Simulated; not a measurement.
# Single-point calculation of GaSb

System: GaSb (slab, 12 atoms in the cell).
Method: DFT, PBEsol, plane waves, PAW, no spin polarisation.

The structure derives from an entry of the Crystallography Open Database.

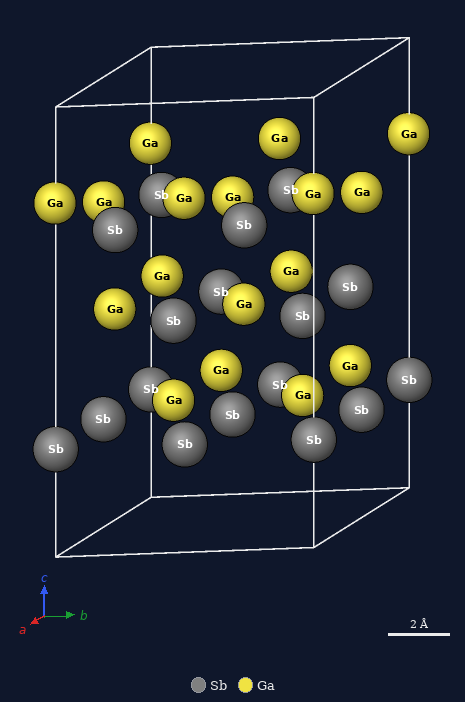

Fig. 1: The structure (spheres-only view of the 1 × 2 repeat of the cell, with the vacuum cut short, seen slightly off an axis). An atom can appear more than once, as a periodic image.

Summary

```tsv
quantity	value
outcome	converged
electrons treated	168
free energy	−60905.9200 eV
Fermi energy	0.898 eV
gap on the k-point mesh	none (metallic)
largest force (length of the vector)	0.022 eV/Å
hardware	4 threads of AMD EPYC (Zen 3), 32 GiB of memory available, shared host
wall time	2.6 min (CPU time 10 min)
peak memory	3.2 GiB
```

Remarks

Settings chosen away from the usual ones: basis.ecutwfc set to 400 eV (from 420); kpoints.mp_grid.grid set to [8, 14, 1] (from [5, 9, 1]); accuracy set to medium. These settings are looser than, or depart from, a standard set-up, so the numbers are not reference values for this system. The program warns: the cutoff is below the recommended one.

Input
```yaml
crystal:
  lattice:
    - [8.6425817921, 0.0, 0.0]
    - [-2.160645448, 3.7423476931, 0.0]
    - [0.0, 0.0, 22.9387182941]
  atoms:
    - { symbol: Sb, position: [0.5, 0.0, 0.3269581109] }
    - { symbol: Sb, position: [0.0, 0.0, 0.3269581109] }
    - { symbol: Ga, position: [0.1666666667, 0.6666666667, 0.365411864] }
    - { symbol: Ga, position: [0.6666666667, 0.6666666667, 0.365411864] }
    - { symbol: Sb, position: [0.6668772126, 0.6662688746, 0.4839499193] }
    - { symbol: Sb, position: [0.1714437708, 0.6705396529, 0.4830748697] }
    - { symbol: Ga, position: [0.3331854976, 0.3322126378, 0.523083093] }
    - { symbol: Ga, position: [0.8382640258, 0.3376924771, 0.5189700902] }
    - { symbol: Sb, position: [0.8539622547, 0.3526363294, 0.6377869173] }
    - { symbol: Sb, position: [0.3122405831, 0.3111090999, 0.6421450298] }
    - { symbol: Ga, position: [0.5086053904, 0.0075292492, 0.6513691424] }
    - { symbol: Ga, position: [-0.0175596946, -0.0188740575, 0.6920793315] }
basis:
  ecutwfc: "400 eV"
kpoints:
  mp_grid: { grid: [8, 14, 1] }
hamiltonian:
  xc: pbesol
scf:
  occupations: { method: gaussian, width: 0.1 }
output:
  forces: true
  eigenvalues: true
efield:
  axis: 3
  dipole_correction: true
  ramp_width: 0.04
accuracy: medium
```

Command:
```bash
dft run input.yaml --threads 4 --pin off --max-ram 10240MiB --backend cpu --events-out ev --progress --plain --runs-dir out
```

The program's output
```
Warning: basis.ecutwfc = 400 eV is below the records' recommended 420 eV, and the density's cutoff is lower with it unless basis.ecutrho_ratio is high enough to keep the records' density cutoff: compare with a run at a higher cutoff
Engine: dft, x86_64-unknown-linux-gnu
Pseudopotentials: kind: paw
Pseudopotential: Sb, paw, valence charge 15, recommended cutoff 420 eV (normal), Sb.paw
Pseudopotential: Ga, paw, valence charge 13, recommended cutoff 420 eV (normal), Ga.paw
Functional definition: PBEsol
  exchange = pbesol_x
  correlation = pbesol_c
Crystal: 12 atoms, lattice volume = 741.919 Å³
Basis set: ecut = 400 eV, 13445 PW (Γ), exchange–correlation on 120×60×300 points (8 copies of the dense FFT grid, shifted against one another)
Bands: 101, of which v1, the nominal top of the filled ones, is band 84 counted from 1 (83 counted from 0)
Symmetry: 1 space group operations
Space group: P1 (ITA 1), of the structure as read, at distance tolerance 9.1e-5 Å
k-points: 58 of 112 (time reversal used)
Non-local potential: Sb, projectors of the file, l = 0: 2, l = 1: 2, l = 2: 2, l = 3: 2
Non-local potential: Ga, projectors of the file, l = 0: 2, l = 1: 2, l = 2: 3, l = 3: 1
PAW form: soft (Blöchl's): semilocal exchange-correlation on the pseudo side does not see the compensation charge
PAW frozen core: Sb, regenerated for the run's functional, and the local potential with it (the file was generated under x = pbe(κ = 0.804, μ = 0.2195149727645171), c = pbe(β = 0.06672455060314922))
PAW frozen core: Ga, regenerated for the run's functional, and the local potential with it (the file was generated under x = pbe(κ = 0.804, μ = 0.2195149727645171), c = pbe(β = 0.06672455060314922))
PAW one-centre angular grid: Sb, 590 points (default); XC on 64 Gauss nodes
PAW one-centre angular grid: Ga, 590 points (default); XC on 64 Gauss nodes
Initial density: superposition of atomic densities (neutral atoms: chi_scale 0, normalization atom), corrected by the library's trained network
Initial wavefunctions: pseudopotential atomic-orbital guess
Functional: x = pbesol(κ = 0.804, μ = 0.12345679012345678), c = pbesol(β = 0.046)
SCF iter   1: F=—  HF=-60905.956751 eV  |F-HF|=—  |Δ(HF+E_count)|=         —  Δρ=2.47e-3  dr2=4.51e-1  ethr=1.77e-3  p=0.193 e·Å  D=4.71e-2 V/Å  ΔV_dip=-1.08 eV  dr2_dipole=2.30e-1  V_vac-E_F(+/−)=4.23/5.31 eV  ⟨swp⟩=6.8  Hψ=23141  notcnv=0  defer=70
efield: sawtooth ramp at fractional position 0.9895 (placed from the atoms, in the widest stretch of the axis that holds none; the zero of the levels goes with the place), width 0.0400; the density the first Hamiltonian is built on has a dipole p = 0.193 e·Å; the dipole correction subtracts the counter field D = 4.71e-2 V/Å, which shifts the + side's vacuum level by -1.08 eV against the − side's; the planar-averaged density in the ramp window peaks in size at 5.6e-5 e/Å³
preconditioner: auto → LDOS  [metal: Δε(μ)=0.021 eV  Ē_g=13.256 eV  σ=0.100 eV  W_gap=0.12  n_scr=120 (ndim 8)  ℏωp=14.2 eV  f_vac=0.511  D(μ)=4.28/eV (n_scr^D=16)  β→1.0]
SCF iter   2: F=—  HF=-60905.930534 eV  |F-HF|=—  |Δ(HF+E_count)|=   2.62e-2  Δρ=1.41e-3  dr2=1.40e-1  ethr=2.69e-4  p=0.224 e·Å  D=5.47e-2 V/Å  ΔV_dip=-1.26 eV  dr2_dipole=7.40e-2  V_vac-E_F(+/−)=4.06/5.31 eV  ⟨swp⟩=3.0  Hψ=10690  notcnv=0  defer=511
SCF iter   3: F=—  HF=-60905.920439 eV  |F-HF|=—  |Δ(HF+E_count)|=   1.01e-2  Δρ=4.14e-4  dr2=2.47e-3  ethr=8.31e-5  p=0.213 e·Å  D=5.20e-2 V/Å  ΔV_dip=-1.19 eV  dr2_dipole=3.42e-5  V_vac-E_F(+/−)=4.10/5.29 eV  ⟨swp⟩=2.1  Hψ=6204  notcnv=0  defer=511
SCF iter   4: F=—  HF=-60905.920359 eV  |F-HF|=—  |Δ(HF+E_count)|=   7.99e-5  Δρ=2.22e-4  dr2=5.53e-4  ethr=1.47e-6  p=0.212 e·Å  D=5.17e-2 V/Å  ΔV_dip=-1.19 eV  dr2_dipole=4.39e-5  V_vac-E_F(+/−)=4.10/5.28 eV  ⟨swp⟩=2.0  Hψ=10233  notcnv=0  defer=511
SCF iter   5: F=—  HF=-60905.920185 eV  |F-HF|=—  |Δ(HF+E_count)|=   1.74e-4  Δρ=7.76e-5  dr2=1.07e-4  ethr=3.29e-7  p=0.212 e·Å  D=5.17e-2 V/Å  ΔV_dip=-1.19 eV  dr2_dipole=2.91e-5  V_vac-E_F(+/−)=4.09/5.28 eV  ⟨swp⟩=2.0  Hψ=8480  notcnv=0  defer=511
SCF iter   6: F=—  HF=-60905.920183 eV  |F-HF|=—  |Δ(HF+E_count)|=   2.78e-6  Δρ=2.84e-5  dr2=1.80e-5  ethr=6.35e-8  p=0.212 e·Å  D=5.16e-2 V/Å  ΔV_dip=-1.18 eV  dr2_dipole=9.82e-6  V_vac-E_F(+/−)=4.09/5.28 eV  ⟨swp⟩=2.1  Hψ=10231  notcnv=0  defer=511
SCF iter   7: F=—  HF=-60905.920046 eV  |F-HF|=—  |Δ(HF+E_count)|=   1.37e-4  Δρ=8.50e-6  dr2=1.00e-6  ethr=1.07e-8  p=0.211 e·Å  D=5.16e-2 V/Å  ΔV_dip=-1.18 eV  dr2_dipole=2.41e-7  V_vac-E_F(+/−)=4.09/5.28 eV  ⟨swp⟩=2.4  Hψ=9394  notcnv=0  defer=456
SCF iter   8: F=—  HF=-60905.920047 eV  |F-HF|=—  |Δ(HF+E_count)|=   7.11e-7  Δρ=2.80e-6  dr2=1.63e-7  ethr=5.95e-10  p=0.211 e·Å  D=5.16e-2 V/Å  ΔV_dip=-1.18 eV  dr2_dipole=7.01e-8  V_vac-E_F(+/−)=4.09/5.28 eV  ⟨swp⟩=2.0  Hψ=9380  notcnv=0  defer=456
SCF iter   9: F=-60905.920047 eV  HF=-60905.920047 eV  |F-HF|=1.16e-8  |Δ(HF+E_count)|=   4.19e-8  Δρ=1.16e-6  dr2=1.40e-8  ethr=5.95e-11  p=0.211 e·Å  D=5.15e-2 V/Å  ΔV_dip=-1.18 eV  dr2_dipole=7.01e-10  V_vac-E_F(+/−)=4.09/5.28 eV  ⟨swp⟩=14.7  Hψ=26628  notcnv=0
SCF 1 converged in 9 iterations: F = -60905.920047 eV  dr2 = 1.40e-8
  greatest PAW one-centre occupation: 0.996 electrons in one spin orbital (limit 2), on the Sb atom at site 8 (counted from 0), in its partial waves of l = 2
```

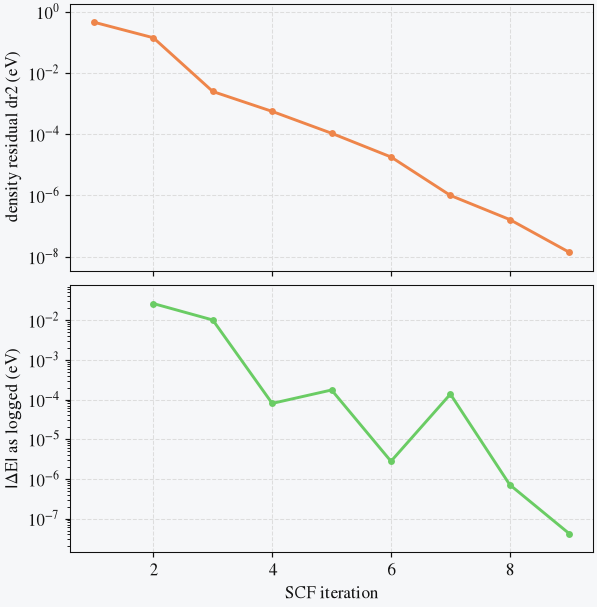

Fig. 2: Convergence of the self-consistent field: density residual dr2 and size of the energy change against the SCF iteration. The residual falls at every step.

```
SCF converged after 9 iterations
Free energy (F): -60905.920047 eV
Harris-Foulkes:  -60905.920047 eV  (|F-HF|=1.16e-8)
Internal energy: -60905.893294 eV  (E = F + TS)
E sigma→0 (E₀):  -60905.906671 eV
Entropy (-TS):   -0.026752 eV (-2.229 meV/atom)
Fermi energy:    0.897894 eV
Dipole field:    D = 0.051528 V/Å  (p = 0.211272 e·Å, saw-weighted, corrected)
Work function:   Φ+ = 4.0948 eV   Φ− = 5.2768 eV
Levels:          The Fermi level and band energies are counted from a zero that moves with the ramp; work functions are not
--- Per-component energies (eV) ---
  E_band       = -2660.262058
  E_kinetic    = 1935.223465
  E_local      = -115517.686664  (includes V_loc(G=0)·N_el)
  E_nonlocal   = 4733.566350
  E_hartree    = 56264.662149
  E_xc         = -1232.044450
  E_vxc        = -922.453478  (∫ρ·V_xc dr)
  E_paw        = -38687.475545  (= ΣΔE_a)
  E_vpaw       = -5420.106659  (= ΣTr[D̂ρ^β])
  E_aug_tail   = 0.000390  (compensation charges beyond the density's cutoff)
  E_efield     = 0.005443  (sawtooth field / dipole correction)
  E_vefield    = 1.871133  (∫n·V_field dr)
  E_ewald      = 31590.686559
  E_core_change = 7.169009  (= ΣΔE_core)
  E_smearing   = -0.026752  (= −TS)
  E_closure    = 0.000000  (closes the sum)
  Σ components = -60905.920047   (vs F -60905.920047, Δ=0.00e0)
--- Forces (eV/Å), atoms counted from 1 ---
  atom   1  Sb     0.00045809    -0.00273171    -0.00015370
  atom   2  Sb    -0.00295861    -0.00477087     0.01527565
  atom   3  Ga     0.00322492     0.00410381    -0.01322308
  atom   4  Ga    -0.00466943     0.00007037    -0.00499534
  atom   5  Sb     0.00029193     0.00069675     0.01771303
  atom   6  Sb     0.00307857     0.00041075     0.01260110
  atom   7  Ga     0.00137665     0.00292313    -0.01981901
  atom   8  Ga    -0.00249957    -0.00220750    -0.01018289
  atom   9  Sb     0.00282319     0.00269647    -0.02189480
  atom  10  Sb    -0.00849615    -0.00266365    -0.00951583
  atom  11  Ga     0.00435584     0.00030329     0.02055148
  atom  12  Ga     0.00301291     0.00116892     0.01364649
  max |Σ_I F_I| component: 3.11e-6 eV/Å
--- Band table (eV; the first three rows and the last of 58) ---
  k-point 0: bands = ["-27.9877", "-27.9696", "-27.9632", "-27.9545", "-27.9515", "-27.9372", "-27.9348", "-27.9052", "-27.8858", "-27.8804", "-27.6978", "-27.6864", "-27.6838", "-27.6801", "-27.6778", "-27.6776", "-27.6704", "-27.6673", "-27.6599", "-27.6575", "-27.0793", "-27.0777", "-27.0729", "-27.0693", "-27.0367", "-27.0360", "-27.0297", "-27.0253", "-27.0247", "-27.0164", "-14.5751", "-14.5086", "-14.5047", "-14.4497", "-14.4370", "-14.0023", "-13.9969", "-13.9745", "-13.9607", "-13.9587", "-13.9520", "-13.9291", "-13.9215", "-13.9199", "-13.9108", "-13.8745", "-13.8402", "-13.8332", "-13.8135", "-13.8119", "-13.5260", "-13.5145", "-13.4968", "-13.4793", "-13.4770", "-13.4725", "-13.4444", "-13.4390", "-13.4372", "-13.4262", "-10.2875", "-9.6058", "-8.8075", "-8.7793", "-8.3484", "-7.4865", "-5.6343", "-5.3564", "-4.8074", "-4.3434", "-2.6024", "-1.7122", "-1.4096", "-1.2997", "-0.7762", "-0.4706", "-0.0825", "-0.0338", "0.0330", "0.3754", "0.4775", "0.5225", "0.8469", "1.1955", "1.2025", "1.3110", "1.7772", "2.0442", "2.2953", "2.5667", "2.6820", "2.8937", "3.6066", "4.1865", "4.2196", "4.5231", "4.5337", "4.7013", "4.8457", "5.1461", "5.1492"]
  k-point 1: bands = ["-27.9874", "-27.9697", "-27.9633", "-27.9544", "-27.9516", "-27.9371", "-27.9348", "-27.9053", "-27.8855", "-27.8805", "-27.6976", "-27.6863", "-27.6839", "-27.6800", "-27.6779", "-27.6775", "-27.6705", "-27.6672", "-27.6599", "-27.6576", "-27.0791", "-27.0777", "-27.0727", "-27.0694", "-27.0367", "-27.0360", "-27.0296", "-27.0254", "-27.0247", "-27.0163", "-14.5744", "-14.5086", "-14.5049", "-14.4500", "-14.4370", "-14.0020", "-13.9964", "-13.9747", "-13.9614", "-13.9586", "-13.9524", "-13.9287", "-13.9216", "-13.9197", "-13.9111", "-13.8741", "-13.8414", "-13.8327", "-13.8130", "-13.8120", "-13.5254", "-13.5140", "-13.4969", "-13.4800", "-13.4770", "-13.4730", "-13.4441", "-13.4391", "-13.4368", "-13.4266", "-10.2412", "-9.5613", "-8.7979", "-8.7581", "-8.3473", "-7.4884", "-5.6130", "-5.3080", "-4.7414", "-4.3378", "-2.6392", "-1.7999", "-1.6051", "-1.3133", "-0.9287", "-0.7546", "-0.5106", "-0.3528", "-0.1173", "0.1920", "0.4049", "0.5186", "0.7392", "1.0991", "1.1381", "1.5741", "2.1352", "2.3523", "2.6475", "2.7669", "2.9548", "3.1792", "3.6855", "4.0919", "4.3228", "4.4603", "4.6551", "4.8213", "4.8954", "5.0595", "5.2950"]
  k-point 2: bands = ["-27.9868", "-27.9699", "-27.9635", "-27.9542", "-27.9517", "-27.9370", "-27.9348", "-27.9055", "-27.8849", "-27.8806", "-27.6973", "-27.6862", "-27.6841", "-27.6798", "-27.6780", "-27.6772", "-27.6707", "-27.6669", "-27.6597", "-27.6577", "-27.0786", "-27.0778", "-27.0722", "-27.0697", "-27.0366", "-27.0362", "-27.0294", "-27.0256", "-27.0247", "-27.0162", "-14.5725", "-14.5087", "-14.5056", "-14.4512", "-14.4368", "-14.0010", "-13.9950", "-13.9750", "-13.9637", "-13.9580", "-13.9534", "-13.9276", "-13.9222", "-13.9189", "-13.9119", "-13.8730", "-13.8446", "-13.8318", "-13.8131", "-13.8110", "-13.5237", "-13.5129", "-13.4973", "-13.4823", "-13.4769", "-13.4738", "-13.4433", "-13.4396", "-13.4357", "-13.4275", "-10.1038", "-9.4301", "-8.8263", "-8.6259", "-8.3471", "-7.4927", "-5.5584", "-5.1856", "-4.5915", "-4.3467", "-2.8222", "-2.1061", "-1.8260", "-1.6076", "-1.4409", "-1.2417", "-1.0746", "-0.6840", "-0.3985", "-0.3625", "0.1910", "0.4439", "0.6809", "0.8839", "1.1590", "2.0692", "2.3183", "2.8161", "3.0106", "3.3243", "3.4510", "3.7408", "4.0356", "4.1920", "4.5444", "4.6383", "4.8589", "4.9343", "5.1754", "5.2229", "5.3187"]
  k-point 57: bands = ["-27.9833", "-27.9712", "-27.9644", "-27.9531", "-27.9523", "-27.9364", "-27.9347", "-27.9067", "-27.8815", "-27.8810", "-27.6957", "-27.6852", "-27.6851", "-27.6792", "-27.6791", "-27.6746", "-27.6718", "-27.6651", "-27.6589", "-27.6587", "-27.0785", "-27.0757", "-27.0714", "-27.0693", "-27.0371", "-27.0362", "-27.0282", "-27.0265", "-27.0244", "-27.0152", "-14.5617", "-14.5129", "-14.5063", "-14.4615", "-14.4319", "-13.9995", "-13.9888", "-13.9796", "-13.9731", "-13.9561", "-13.9553", "-13.9252", "-13.9247", "-13.9166", "-13.9100", "-13.8647", "-13.8611", "-13.8289", "-13.8174", "-13.8022", "-13.5126", "-13.5121", "-13.4981", "-13.4968", "-13.4770", "-13.4747", "-13.4437", "-13.4402", "-13.4301", "-13.4273", "-8.8690", "-8.8272", "-8.3518", "-8.3460", "-7.4984", "-7.4932", "-5.5495", "-5.4341", "-5.1325", "-4.9008", "-4.4462", "-4.4156", "-2.5510", "-2.2181", "-2.0533", "-1.9701", "-1.8249", "-1.5400", "-1.3507", "-1.2713", "-0.7076", "-0.6908", "0.6926", "0.7562", "0.7779", "1.8400", "3.0033", "3.2136", "3.8233", "3.8521", "4.0362", "4.3183", "4.7255", "5.0380", "5.2667", "5.3213", "5.4870", "5.5630", "5.8183", "5.8274", "5.9541"]
```
